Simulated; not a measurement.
# GdGePt: single-point calculation (part 1 of 2)

System: GdGePt (Pnma, 12 atoms in the cell).
Method: DFT, PBE, plane waves, PAW, spin-polarised.

The structure derives from a Materials Project entry. Figures and captions count atoms from 1; the log counts them from 0 in places.

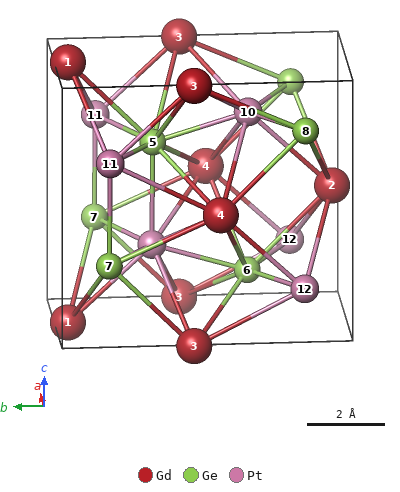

Figure 1. The input geometry (ball-and-stick view of the cell of the calculation, seen at an oblique angle; atoms are numbered from 1 in the order of the input). An atom can appear more than once, as a periodic image.

**Input**
```yaml
crystal:
  lattice:
    - [4.4183569024, 0.0, 0.0]
    - [0.0, 7.6539307535, 0.0]
    - [0.0, 0.0, 7.1362094056]
  atoms:
    - { symbol: Gd, position: [0.5, 0.954241336, 0.0039789565], spin: 7.64 }
    - { symbol: Gd, position: [0.5, 0.045758664, 0.5039789565], spin: 7.64 }
    - { symbol: Gd, position: [0.0, 0.5457585803, 0.9960072442], spin: 7.64 }
    - { symbol: Gd, position: [0.0, 0.4542414197, 0.4960072442], spin: 7.64 }
    - { symbol: Ge, position: [0.5, 0.6625380175, 0.6886243513] }
    - { symbol: Ge, position: [0.5, 0.3374619825, 0.1886243513] }
    - { symbol: Ge, position: [0.0, 0.8374621226, 0.3113628059] }
    - { symbol: Ge, position: [0.0, 0.1625378774, 0.8113628059] }
    - { symbol: Pt, position: [0.5, 0.665526096, 0.2951900707] }
    - { symbol: Pt, position: [0.5, 0.334473904, 0.7951900707] }
    - { symbol: Pt, position: [0.0, 0.8344737067, 0.7047935514] }
    - { symbol: Pt, position: [0.0, 0.1655262933, 0.2047935514] }
basis:
  ecutwfc: 420
kpoints:
  mp_grid: { grid: [8, 4, 6], shift: [0.5, 0.5, 0.5] }
hamiltonian:
  xc: pbe
scf:
  occupations: { method: gaussian, width: 0.05 }
  lower_state_search: "off"
output:
  forces: true
  eigenvalues: true
  stress: true
magnetization:
  spin_polarized: true
```

Command:
```bash
dft run input.yaml --threads 8 --pin off --max-ram 14336MiB --backend cpu --events-out ev --progress --plain --runs-dir out
```

**Output**
```
Warning: the atoms were moved onto the symmetric positions of the space group found under crystal.symmetry.tolerance 1.0e-5 (fractional; no operation is sought that the atoms, as they stand in a round, miss by more than twice it, and no atom is moved by as much as it), and the run uses the moved positions. Before a round's move an operation carried an atom to 1.46e-5 Å from where it should land, the largest such distance. Atom 8 (counting from 0) moved farthest, by 5.84e-5 Å; the longest move in fractions of the cell, of whichever atom, is 0.81 of the tolerance, in 1 round. To run the atoms as typed, lower crystal.symmetry.tolerance until the operations that they miss are no longer found, or set crystal.symmetry.detect: false (a key that needs symmetry detection or time reversal refuses this as the deck is read). The positions used, in the order of the run's atom list: position: [0.5, 0.9542413778500001, 0.003985856150000016]; position: [0.5, 0.04575862215, 0.5039858561499999]; position: [0.0, 0.54575862215, 0.9960141438499999]; position: [0.0, 0.45424137784999996, 0.49601414384999987]; position: [0.5, 0.66253794745, 0.6886307727]; position: [0.5, 0.33746205254999995, 0.1886307727]; position: [0.0, 0.8374620525500001, 0.31136922729999994]; position: [0.0, 0.16253794745, 0.8113692272999999]; position: [0.5, 0.6655261946500001, 0.2951982596499999]; position: [0.5, 0.33447380535, 0.7951982596499999]; position: [0.0, 0.83447380535, 0.7048017403499999]; position: [0.0, 0.16552619465, 0.20480174034999993];
Engine: dft, x86_64-unknown-linux-gnu
Pseudopotentials: kind: paw
Pseudopotential: Gd, paw, valence charge 18, recommended cutoff 420 eV (normal), Gd.paw
Pseudopotential: Ge, paw, valence charge 14, recommended cutoff 420 eV (normal), Ge.paw
Pseudopotential: Pt, paw, valence charge 18, recommended cutoff 420 eV (normal), Pt.paw
Functional definition: PBE
  parameter kappa = 0.804
  parameter beta = 0.06672455060314922
  exchange = pbe_x(kappa = kappa, mu = beta*pi^2/3)
  correlation = pbe_c(beta = beta)
Crystal: 12 atoms, lattice volume = 241.331 Å³
Basis set: ecut = 420 eV, 4681 PW (Γ), exchange–correlation on 60×108×96 points (8 copies of the dense FFT grid, shifted against one another)
Bands: 139, of which v1, the nominal top of the filled ones, is band 100 counted from 1 (99 counted from 0)
Symmetry: 8 space group operations
Space group: Pnma (ITA 62), of the structure as read, at distance tolerance 6.2e-5 Å
Magnetic group: BNS 62.441 (UNI 539), of the structure as read, at distance tolerance 6.2e-5 Å
k-points: 24 of 192
Non-local potential: Gd, projectors of the file, l = 0: 3, l = 1: 2, l = 2: 2, l = 3: 3
Non-local potential: Ge, projectors of the file, l = 0: 2, l = 1: 2, l = 2: 3, l = 3: 1
Non-local potential: Pt, projectors of the file, l = 0: 3, l = 1: 2, l = 2: 2, l = 3: 1
PAW form: soft (Blöchl's): semilocal exchange-correlation on the pseudo side does not see the compensation charge
PAW one-centre angular grid: Gd, 590 points (default); XC on 64 Gauss nodes
PAW one-centre angular grid: Ge, 590 points (default); XC on 64 Gauss nodes
PAW one-centre angular grid: Pt, 590 points (default); XC on 64 Gauss nodes
Initial density: superposition of atomic densities (chi_scale 0.1, normalization cell, long waves kept (reshape's long-wave potential 0.00 eV rms))
Starting moments: Σ|m| = 30.56 μB on 4 of 12 sites
Initial wavefunctions: pseudopotential atomic-orbital guess
Functional: x = pbe(κ = 0.804, μ = 0.2195149727645171), c = pbe(β = 0.06672455060314922)
SCF iter   1: F=—  HF=-104689.241852 eV  |F-HF|=—  |Δ(HF+E_count)|=         —  Δρ=6.37e-1 (↑2.54e-1 ↓6.37e-1)  dr2=2.61e3  dr2_m=1.18e2  M=5.759 μB ∫|m|=6.052 μB  β_m=0.02  ethr=3.10e-3  ⟨swp⟩=5.9  Hψ=21737  notcnv=0  defer=72
Mixer restart at iter 1: flushing history
preconditioner: auto → Kerker (q_TF=auto, 2.644 Å⁻¹)  [metal: Δε(μ)=0.003 eV  Ē_g=14.201 eV  σ=0.050 eV  W_gap=0.03  n_scr=74 (ndim 8)  ℏωp=30.2 eV  f_vac=0.000  D(μ)=13.48/eV (n_scr^D=136)]
spin=Collinear: Kerker preconditioning applied to the charge; magnetization (m = ρ↑ − ρ↓) channel mixes plain (no charge-response kernel on spin).
SCF iter   2: F=—  HF=-104637.986044 eV  |F-HF|=—  |Δ(HF+E_count)|=    5.13e1  Δρ=3.25e-1 (↑2.18e-1 ↓3.25e-1)  dr2=1.09e3  dr2_m=2.02e1  M=13.950 μB ∫|m|=14.435 μB  β_m=0.04  ethr=3.10e-3  ⟨swp⟩=2.9  Hψ=12196  notcnv=0  defer=1004
Mixer restart at iter 2: flushing history
SCF iter   3: F=—  HF=-104621.245830 eV  |F-HF|=—  |Δ(HF+E_count)|=    1.67e1  Δρ=2.02e-1 (↑1.66e-1 ↓2.02e-1)  dr2=1.12e2  dr2_m=6.14e1  M=29.010 μB ∫|m|=29.902 μB  β_m=0.16  ethr=3.10e-3  ⟨swp⟩=3.6  Hψ=11877  notcnv=0  defer=980
Mixer restart at iter 3: flushing history
SCF iter   4: F=—  HF=-104617.519147 eV  |F-HF|=—  |Δ(HF+E_count)|=    3.73e0  Δρ=1.75e-1 (↑1.43e-1 ↓1.75e-1)  dr2=8.90e1  dr2_m=4.52e1  M=28.743 μB ∫|m|=29.576 μB  β_m=0.25  ethr=3.10e-3  ⟨swp⟩=2.3  Hψ=8652  notcnv=0  defer=921
Mixer restart at iter 4: flushing history
SCF iter   5: F=—  HF=-104612.481719 eV  |F-HF|=—  |Δ(HF+E_count)|=    5.04e0  Δρ=1.40e-1 (↑1.11e-1 ↓1.40e-1)  dr2=6.14e1  dr2_m=2.74e1  M=28.415 μB ∫|m|=29.159 μB  β_m=0.40  ethr=3.10e-3  ⟨swp⟩=2.2  Hψ=9647  notcnv=0  defer=921
Mixer restart at iter 5: flushing history
SCF iter   6: F=—  HF=-104606.608992 eV  |F-HF|=—  |Δ(HF+E_count)|=    5.87e0  Δρ=9.55e-2 (↑7.27e-2 ↓9.55e-2)  dr2=3.36e1  dr2_m=1.16e1  M=28.069 μB ∫|m|=28.698 μB  β_m=0.65  ethr=3.10e-3  ⟨swp⟩=2.1  Hψ=11158  notcnv=0  defer=940
Mixer restart at iter 6: flushing history
SCF iter   7: F=—  HF=-104602.388542 eV  |F-HF|=—  |Δ(HF+E_count)|=    4.22e0  Δρ=4.94e-2 (↑3.27e-2 ↓4.94e-2)  dr2=1.19e1  dr2_m=2.24e0  M=27.863 μB ∫|m|=28.314 μB  β_m=0.30  ethr=3.10e-3  ⟨swp⟩=2.7  Hψ=10217  notcnv=0  defer=940
Mixer restart at iter 7: flushing history
spin-set hold released at iteration 7 (site moments contracting): the magnetisation degrees of freedom join the quasi-Newton model from the next iteration; the mixer history was flushed
SCF iter   8: F=—  HF=-104607.532587 eV  |F-HF|=—  |Δ(HF+E_count)|=    5.14e0  Δρ=3.67e-2 (↑2.17e-2 ↓3.67e-2)  dr2=2.26e0  dr2_m=1.58e0  M=28.038 μB ∫|m|=28.414 μB  β_m=0.65  ethr=3.10e-3  ⟨swp⟩=2.3  Hψ=11291  notcnv=0  defer=946
SCF iter   9: F=—  HF=-104614.381522 eV  |F-HF|=—  |Δ(HF+E_count)|=    6.85e0  Δρ=1.01e-2 (↑8.47e-3 ↓1.01e-2)  dr2=1.07e0  dr2_m=6.49e-3  M=28.194 μB ∫|m|=28.545 μB  β_m=0.63  ethr=1.13e-3  ⟨swp⟩=2.4  Hψ=11130  notcnv=0  defer=944
SCF iter  10: F=—  HF=-104614.185933 eV  |F-HF|=—  |Δ(HF+E_count)|=   1.96e-1  Δρ=2.71e-3 (↑2.71e-3 ↓2.02e-3)  dr2=5.75e-2  dr2_m=7.07e-4  M=28.186 μB ∫|m|=28.498 μB  β_m=0.78  ethr=5.36e-4  ⟨swp⟩=2.1  Hψ=8881  notcnv=0  defer=946
SCF iter  11: F=—  HF=-104614.173843 eV  |F-HF|=—  |Δ(HF+E_count)|=   1.21e-2  Δρ=1.19e-3 (↑7.04e-4 ↓1.19e-3)  dr2=5.73e-3  dr2_m=4.41e-4  M=28.111 μB ∫|m|=28.390 μB  β_m=0.71  ethr=2.87e-5  ⟨swp⟩=2.0  Hψ=11081  notcnv=0  defer=946
SCF iter  12: F=—  HF=-104614.173439 eV  |F-HF|=—  |Δ(HF+E_count)|=   4.04e-4  Δρ=5.11e-4 (↑4.89e-4 ↓5.11e-4)  dr2=3.63e-3  dr2_m=2.05e-5  M=28.132 μB ∫|m|=28.414 μB  β_m=0.69  ethr=2.87e-6  ⟨swp⟩=2.1  Hψ=10446  notcnv=0  defer=946
SCF iter  13: F=—  HF=-104614.173253 eV  |F-HF|=—  |Δ(HF+E_count)|=   1.86e-4  Δρ=4.22e-4 (↑2.23e-4 ↓4.22e-4)  dr2=1.00e-3  dr2_m=1.07e-4  M=28.109 μB ∫|m|=28.382 μB  β_m=0.65  ethr=1.81e-6  ⟨swp⟩=2.0  Hψ=10462  notcnv=0  defer=946
SCF iter  14: F=—  HF=-104614.173171 eV  |F-HF|=—  |Δ(HF+E_count)|=   8.11e-5  Δρ=2.91e-4 (↑1.31e-4 ↓2.91e-4)  dr2=5.38e-4  dr2_m=5.32e-5  M=28.104 μB ∫|m|=28.373 μB  β_m=0.71  ethr=5.00e-7  ⟨swp⟩=2.0  Hψ=9097  notcnv=0  defer=946
SCF iter  15: F=—  HF=-104614.173107 eV  |F-HF|=—  |Δ(HF+E_count)|=   6.40e-5  Δρ=6.15e-5 (↑4.58e-5 ↓6.15e-5)  dr2=6.23e-5  dr2_m=1.95e-6  M=28.103 μB ∫|m|=28.371 μB  β_m=0.86  ethr=2.69e-7  ⟨swp⟩=2.3  Hψ=8245  notcnv=0  defer=946
SCF iter  16: F=—  HF=-104614.173394 eV  |F-HF|=—  |Δ(HF+E_count)|=   2.86e-4  Δρ=1.47e-5 (↑1.41e-5 ↓1.47e-5)  dr2=5.24e-6  dr2_m=3.25e-8  M=28.103 μB ∫|m|=28.371 μB  β_m=0.93  ethr=3.11e-8  ⟨swp⟩=2.0  Hψ=8332  notcnv=0  defer=946
SCF iter  17: F=—  HF=-104614.173393 eV  |F-HF|=—  |Δ(HF+E_count)|=   6.81e-7  Δρ=3.57e-6 (↑3.57e-6 ↓3.39e-6)  dr2=1.82e-7  dr2_m=1.27e-9  M=28.103 μB ∫|m|=28.371 μB  β_m=0.96  ethr=2.62e-9  ⟨swp⟩=2.0  Hψ=9350  notcnv=0  defer=946
SCF iter  18: F=-104614.173393 eV  HF=-104614.173393 eV  |F-HF|=2.85e-9  |Δ(HF+E_count)|=   8.54e-9  Δρ=8.53e-7 (↑8.53e-7 ↓7.36e-7)  dr2=7.61e-9  dr2_m=1.70e-10  M=28.103 μB ∫|m|=28.371 μB  ethr=5.00e-11  ⟨swp⟩=12.0  Hψ=31297  notcnv=0
SCF 1 converged in 18 iterations: F = -104614.173393 eV  dr2 = 7.61e-9
  greatest PAW one-centre occupation: 1.000 electrons in one spin orbital (limit 2), on the Pt atom at site 11 (counted from 0), in its partial waves of l = 0
```

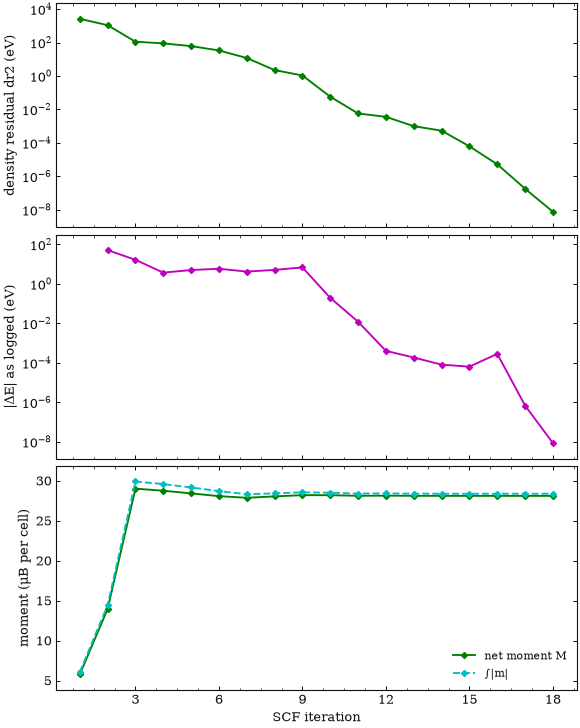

Figure 2. Convergence of the self-consistent field: density residual dr2, size of the energy change and magnetic moment against the SCF iteration. The residual falls at every step. The net moment goes from 5.8 to 28.1 μB per cell.

```
SCF converged after 18 iterations
Magnetization: 28.1030 μB (114.0515 up, 85.9485 down)
Absolute magnetization: 28.3676 μB (∫|ρ↑−ρ↓|, with the PAW one-centre terms)
Spin contamination: 0.1381 ħ² per cell (⟨S²⟩ above its minimum at these occupations)
Per-site moments (μB) at R_I (Å): [(6.942598836863997, 1.2513078040929395), (6.942598836864004, 1.25130780409294), (6.942598836863996, 1.2513078040929402), (6.942598836864003, 1.2513078040929397), (-0.012822084337676494, 1.06178520584099), (-0.012822084337676473, 1.06178520584099), (-0.01282208433767709, 1.06178520584099), (-0.012822084337676945, 1.06178520584099), (-0.011780728050760664, 1.06178520584099), (-0.011780728050759564, 1.06178520584099), (-0.011780728050760197, 1.06178520584099), (-0.011780728050759966, 1.06178520584099)]
Free energy (F): -104614.173393 eV
Harris-Foulkes:  -104614.173393 eV  (|F-HF|=2.85e-9)
Internal energy: -104614.166137 eV  (E = F + TS)
E sigma→0 (E₀):  -104614.169765 eV
Entropy (-TS):   -0.007257 eV (-0.605 meV/atom)
Fermi energy:    16.052581 eV
--- Per-component energies (eV) ---
  E_band       = -1043.240643
  E_kinetic    = 4615.950137
  E_local      = -23071.348540  (includes V_loc(G=0)·N_el)
  E_nonlocal   = 3627.112039
  E_hartree    = 9553.104237
  E_xc         = -2290.971319
  E_vxc        = -2492.987399  (∫ρ·V_xc dr)
  E_paw        = -71696.407987  (= ΣΔE_a)
  E_vpaw       = -2828.176711  (= ΣTr[D̂ρ^β])
  E_aug_tail   = 0.001988  (compensation charges beyond the density's cutoff)
  E_ewald      = -25351.606691
  E_smearing   = -0.007257  (= −TS)
  E_closure    = -0.000000  (closes the sum)
  Σ components = -104614.173393   (vs F -104614.173393, Δ=0.00e0)
--- Forces (eV/Å), atoms counted from 1 ---
  atom   1  Gd     0.00000000     0.02039250    -0.00667655
  atom   2  Gd     0.00000000    -0.02039250    -0.00667655
  atom   3  Gd    -0.00000000    -0.02039250     0.00667655
  atom   4  Gd    -0.00000000     0.02039250     0.00667655
  atom   5  Ge     0.00000000    -0.02579149     0.00091032
  atom   6  Ge    -0.00000000     0.02579149     0.00091032
  atom   7  Ge    -0.00000000     0.02579149    -0.00091032
  atom   8  Ge     0.00000000    -0.02579149    -0.00091032
  atom   9  Pt    -0.00000000    -0.01171004    -0.00758727
  atom  10  Pt     0.00000000     0.01171004    -0.00758727
  atom  11  Pt     0.00000000     0.01171004     0.00758727
  atom  12  Pt    -0.00000000    -0.01171004     0.00758727
  max |Σ_I F_I| component: 6.94e-18 eV/Å
```

Run time: the run behind this (12 atoms in its input) took 19 s on 8 threads of AMD EPYC 7R43 (Zen 3), with a peak memory of 2.2 GiB. The host was shared, so the time is rough. The program was a development build.
